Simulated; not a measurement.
# Run report: MnHg, single-point calculation

- system: MnHg (Pm-3m, 2 atoms in the cell)
- method: DFT, LDA, PAW with the program's default frozen-core files, scalar-relativistic, spin-polarised

The structure derives from an entry of the Crystallography Open Database. It belongs to a series of runs on one base structure; here: free moments from the typed start, PAW files. Figures and captions count atoms from 1; the log counts them from 0 in places.

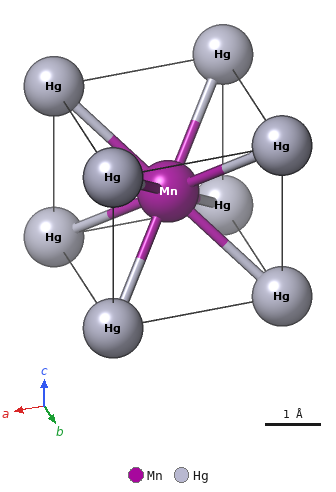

Fig. 1: The structure (ball-and-stick view of the cell of the calculation, seen at an oblique angle).

The input:
```yaml
crystal:
  lattice:
    - [3.315, 0.0, 0.0]
    - [0.0, 3.315, 0.0]
    - [0.0, 0.0, 3.315]
  atoms:
    - { symbol: Mn, position: [0.5, 0.5, 0.5], spin: 4.0 }
    - { symbol: Hg, position: [0.0, 0.0, 0.0] }
magnetization:
  spin_polarized: true
kpoints:
  mp_grid: { grid: [9, 9, 9] }
scf:
  occupations: { method: fermi_dirac, width: 0.1 }
  lower_state_search: "off"
hamiltonian:
  xc: lda
  pseudopotentials: { kind: paw }
output:
  forces: true
  stress: true
  eigenvalues: true
```

Hardware: 2 threads of Intel Xeon (Sapphire Rapids), 16 GiB of memory available, shared host.

Run as:
```bash
dft run input.yaml --threads 2 --pin off --max-ram 4096MiB --backend cpu --events-out ev --progress --plain --runs-dir out
```

Log:
```
Engine: dft, x86_64-unknown-linux-gnu
Pseudopotentials: kind: paw
Pseudopotential: Mn, paw, valence charge 15, recommended cutoff 420 eV (normal), Mn.paw
Pseudopotential: Hg, paw, valence charge 20, recommended cutoff 420 eV (normal), Hg.paw
Functional definition: SPW92
  exchange = slater_x
  correlation = pw_c
Crystal: 2 atoms, lattice volume = 36.429 Å³
Basis set: ecut = 420 eV, 739 PW (Γ)
Bands: 24, of which v1, the nominal top of the filled ones, is band 18 counted from 1 (17 counted from 0)
Symmetry: 48 space group operations
Space group: Pm-3m (ITA 221), of the structure as read, at distance tolerance 3.3e-5 Å
Magnetic group: BNS 221.92 (UNI 1594), of the structure as read, at distance tolerance 3.3e-5 Å
k-points: 35 of 729
Non-local potential: Mn, projectors of the file, l = 0: 3, l = 1: 2, l = 2: 3, l = 3: 1
Non-local potential: Hg, projectors of the file, l = 0: 3, l = 1: 2, l = 2: 2, l = 3: 1
PAW form: soft (Blöchl's): semilocal exchange-correlation on the pseudo side does not see the compensation charge
PAW frozen core: Mn, regenerated for the run's functional, and the local potential with it (the file was generated under x = pbe(κ = 0.804, μ = 0.2195149727645171), c = pbe(β = 0.06672455060314922))
PAW frozen core: Hg, regenerated for the run's functional, and the local potential with it (the file was generated under x = pbe(κ = 0.804, μ = 0.2195149727645171), c = pbe(β = 0.06672455060314922))
PAW one-centre angular grid: Mn, 590 points (default); XC on 64 Gauss nodes
PAW one-centre angular grid: Hg, 590 points (default); XC on 64 Gauss nodes
Initial density: superposition of atomic densities (chi_scale 0.1, normalization cell)
Starting moments: Σ|m| = 4 μB on 1 of 2 sites
Initial wavefunctions: pseudopotential atomic-orbital guess
Functional: x = slater, c = lda
SCF iter   1: F=—  HF=-17363.717388 eV  |F-HF|=—  |Δ(HF+E_count)|=         —  Δρ=6.68e-2 (↑4.61e-2 ↓6.68e-2)  dr2=6.26e0  dr2_m=6.13e-2  M=3.464 μB ∫|m|=3.600 μB  β_m=0.30  ethr=3.10e-3  ⟨swp⟩=4.5  Hψ=6108  notcnv=0
preconditioner: auto → Kerker (q_TF=auto, 2.710 Å⁻¹)  [metal: Δε(μ)=0.016 eV  Ē_g=9.626 eV  σ=0.100 eV  W_gap=0.04  n_scr=18 (ndim 8)  ℏωp=26.8 eV  f_vac=0.000  D(μ)=2.91/eV (n_scr^D=32)]
spin=Collinear: Kerker preconditioning applied to the charge; magnetization (m = ρ↑ − ρ↓) channel mixes plain (no charge-response kernel on spin).
SCF iter   2: F=—  HF=-17362.926923 eV  |F-HF|=—  |Δ(HF+E_count)|=   7.90e-1  Δρ=2.02e-2 (↑1.80e-2 ↓2.02e-2)  dr2=8.62e-1  dr2_m=1.39e-2  M=3.694 μB ∫|m|=3.844 μB  β_m=0.30  ethr=3.10e-3  ⟨swp⟩=2.4  Hψ=2998  notcnv=0  defer=26
Mixer restart at iter 2: flushing history
spin-set hold released at iteration 2 (the charge has settled, or the pull on large starting moments outlasts its swing): the magnetisation degrees of freedom join the quasi-Newton model from the next iteration; the mixer history was flushed
SCF iter   3: F=—  HF=-17362.785163 eV  |F-HF|=—  |Δ(HF+E_count)|=   1.42e-1  Δρ=1.30e-2 (↑1.26e-2 ↓1.30e-2)  dr2=3.97e-1  dr2_m=4.42e-3  M=3.710 μB ∫|m|=3.871 μB  β_m=0.58  ethr=2.46e-3  ⟨swp⟩=1.8  Hψ=2403  notcnv=0  defer=21
SCF iter   4: F=—  HF=-17362.655476 eV  |F-HF|=—  |Δ(HF+E_count)|=   1.30e-1  Δρ=3.87e-3 (↑3.87e-3 ↓3.70e-3)  dr2=1.53e-2  dr2_m=1.60e-3  M=3.745 μB ∫|m|=3.927 μB  β_m=0.77  ethr=1.13e-3  ⟨swp⟩=2.3  Hψ=2733  notcnv=0  defer=21
SCF iter   5: F=—  HF=-17362.656764 eV  |F-HF|=—  |Δ(HF+E_count)|=   1.29e-3  Δρ=4.46e-3 (↑3.47e-3 ↓4.46e-3)  dr2=1.75e-2  dr2_m=1.91e-4  M=3.769 μB ∫|m|=3.956 μB  β_m=0.77  ethr=4.36e-5  ⟨swp⟩=2.9  Hψ=3557  notcnv=0  defer=20
SCF iter   6: F=—  HF=-17362.653809 eV  |F-HF|=—  |Δ(HF+E_count)|=   2.95e-3  Δρ=1.57e-3 (↑1.57e-3 ↓4.14e-4)  dr2=7.18e-4  dr2_m=1.75e-4  M=3.766 μB ∫|m|=3.954 μB  β_m=0.77  ethr=4.36e-5  ⟨swp⟩=2.0  Hψ=2845  notcnv=0  defer=20
SCF iter   7: F=—  HF=-17362.653771 eV  |F-HF|=—  |Δ(HF+E_count)|=   3.81e-5  Δρ=6.53e-4 (↑6.53e-4 ↓2.45e-4)  dr2=2.37e-4  dr2_m=1.55e-5  M=3.767 μB ∫|m|=3.956 μB  β_m=0.88  ethr=2.05e-6  ⟨swp⟩=2.3  Hψ=2211  notcnv=0  defer=20
SCF iter   8: F=—  HF=-17362.653742 eV  |F-HF|=—  |Δ(HF+E_count)|=   2.88e-5  Δρ=6.08e-5 (↑2.42e-5 ↓6.08e-5)  dr2=2.17e-6  dr2_m=1.63e-7  M=3.769 μB ∫|m|=3.957 μB  β_m=0.94  ethr=6.76e-7  ⟨swp⟩=1.8  Hψ=1872  notcnv=0  defer=20
SCF iter   9: F=—  HF=-17362.653739 eV  |F-HF|=—  |Δ(HF+E_count)|=   3.08e-6  Δρ=1.70e-5 (↑1.50e-5 ↓1.70e-5)  dr2=3.31e-7  dr2_m=1.56e-9  M=3.769 μB ∫|m|=3.957 μB  β_m=0.97  ethr=6.19e-9  ⟨swp⟩=1.4  Hψ=1731  notcnv=0  defer=20
SCF iter  10: F=-17362.653739 eV  HF=-17362.653739 eV  |F-HF|=1.42e-10  |Δ(HF+E_count)|=   4.42e-8  Δρ=1.05e-6 (↑9.46e-7 ↓1.05e-6)  dr2=6.93e-10  dr2_m=2.94e-11  M=3.769 μB ∫|m|=3.957 μB  ethr=2.86e-10  ⟨swp⟩=5.6  Hψ=5907  notcnv=0
SCF 1 converged in 10 iterations: F = -17362.653739 eV  dr2 = 6.93e-10
  greatest PAW one-centre occupation: 1.003 electrons in one spin orbital (limit 2), on the Mn atom at site 0 (counted from 0), in its partial waves of l = 1
```

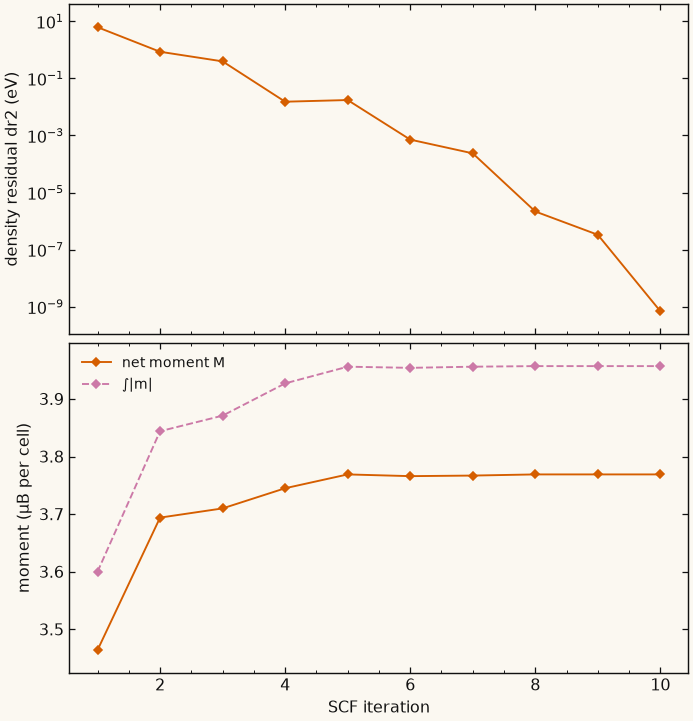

Fig. 2: Convergence of the self-consistent field: density residual dr2 and magnetic moment against the SCF iteration. The residual falls almost steadily, with no more than small rises. The net moment goes from 3.5 to 3.8 μB per cell.

```
SCF converged after 10 iterations
Magnetization: 3.7692 μB (19.3846 up, 15.6154 down)
Absolute magnetization: 3.9619 μB (∫|ρ↑−ρ↓|, with the PAW one-centre terms)
Spin contamination: 0.1206 ħ² per cell (⟨S²⟩ above its minimum at these occupations)
Per-site moments (μB) at R_I (Å): [(3.719611019414382, 1.1842356130874832), (-0.023332522402571, 1.1842356130874832)]
Free energy (F): -17362.653739 eV
Harris-Foulkes:  -17362.653739 eV  (|F-HF|=1.42e-10)
Internal energy: -17362.594949 eV  (E = F + TS)
E sigma→0 (E₀):  -17362.624344 eV
Entropy (-TS):   -0.058790 eV (-29.395 meV/atom)
Fermi energy:    15.751268 eV
--- Per-component energies (eV) ---
  E_band       = -604.822399
  E_kinetic    = 905.285272
  E_local      = -4260.936960  (includes V_loc(G=0)·N_el)
  E_nonlocal   = 332.080891
  E_hartree    = 1787.944484
  E_xc         = -330.204148
  E_vxc        = -405.148382  (∫ρ·V_xc dr)
  E_paw        = -10901.254099  (= ΣΔE_a)
  E_vpaw       = -751.992321  (= ΣTr[D̂ρ^β])
  E_aug_tail   = 0.000882  (compensation charges beyond the density's cutoff)
  E_ewald      = -4896.471318
  E_core_change = 0.960046  (= ΣΔE_core)
  E_smearing   = -0.058790  (= −TS)
  E_closure    = -0.000000  (closes the sum)
  Σ components = -17362.653739   (vs F -17362.653739, Δ=0.00e0)
--- Forces (eV/Å), atoms counted from 1 ---
  atom   1  Mn     0.00000000     0.00000000    -0.00000000
  atom   2  Hg    -0.00000000    -0.00000000     0.00000000
  max |Σ_I F_I| component: 1.00e-28 eV/Å
--- Stress (GPa, compression-positive) ---
       -9.962991       0.000000       0.000000
        0.000000      -9.962991       0.000000
       -0.000000       0.000000      -9.962991
  P = ⅓ Tr σ = -9.9630 GPa (-99.630 kbar)
--- Band table (eV; the first three rows and the last of 70) ---
  k-point 0 ↑: bands = ["-99.8169", "-64.6004", "-48.0815", "-48.0815", "-48.0815", "-33.7036", "-33.7036", "-33.7036", "6.1423", "7.6046", "7.6046", "8.7561", "8.7561", "8.7561", "13.1682", "13.1682", "13.9984", "13.9984", "13.9984", "20.6058", "20.6058", "20.6058", "24.3764", "27.0998"]
  k-point 1 ↑: bands = ["-99.8169", "-64.6003", "-48.0829", "-48.0814", "-48.0814", "-33.7056", "-33.7035", "-33.7035", "6.3333", "7.6364", "7.6964", "8.7172", "8.7172", "8.7732", "13.1273", "13.1879", "13.8925", "13.8925", "13.9732", "19.2201", "20.9782", "20.9782", "25.0760", "27.0999"]
  k-point 2 ↑: bands = ["-99.8168", "-64.6000", "-48.0866", "-48.0811", "-48.0811", "-33.7108", "-33.7032", "-33.7032", "6.8411", "7.7193", "8.0018", "8.6200", "8.6200", "8.8172", "13.0210", "13.1821", "13.6544", "13.6544", "13.9086", "16.9897", "21.9984", "21.9984", "25.4942", "27.1015"]
  k-point 34 ↓: bands = ["-99.7958", "-60.7803", "-48.0706", "-48.0706", "-48.0706", "-30.0024", "-30.0024", "-30.0024", "7.8378", "7.8676", "7.8676", "9.3306", "9.3306", "13.5648", "14.3490", "14.3490", "16.7676", "17.4777", "17.4777", "19.7215", "20.7555", "20.7555", "21.6605", "22.3582"]
```

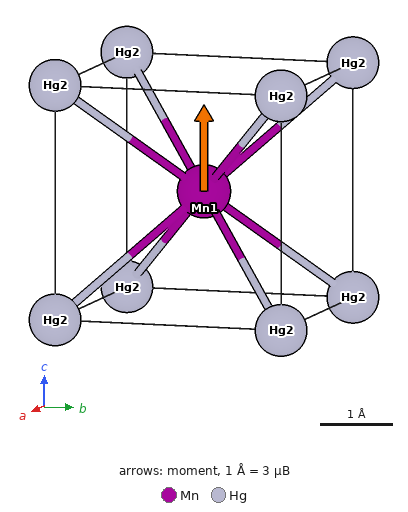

Fig. 3: Magnetic moments of the sites as orange arrows (ball-and-stick view of the cell of the calculation, seen slightly off an axis; atoms are numbered from 1 in the order of the input); small moments hardly show. The run is collinear, so the axis drawn is arbitrary. Site moments: Mn1 (3.72 μB). They are counted near the atoms and needn't add up to the moment of the cell.

Summary:

```json
{"quantity": "outcome", "value": "converged"}
{"quantity": "space group (tolerance 0.01 Å)", "value": "Pm-3m (221)"}
{"quantity": "electrons treated", "value": "35"}
{"quantity": "free energy", "value": "−17362.6537 eV"}
{"quantity": "Fermi energy", "value": "15.751 eV"}
{"quantity": "net moment of the cell", "value": "3.77 μB"}
{"quantity": "integrated absolute moment", "value": "3.96 μB"}
{"quantity": "pressure", "value": "−9.96 GPa"}
{"quantity": "largest force (length of the vector)", "value": "under 0.001 eV/Å"}
{"quantity": "wall time", "value": "2.4 s (CPU time 2.7 s)"}
{"quantity": "peak memory", "value": "0.37 GiB"}
```

Remarks:

Spin–orbit coupling is left out, which matters for Hg. The cell is under a tension of 10.0 GPa at this level, so it is not at its equilibrium volume.
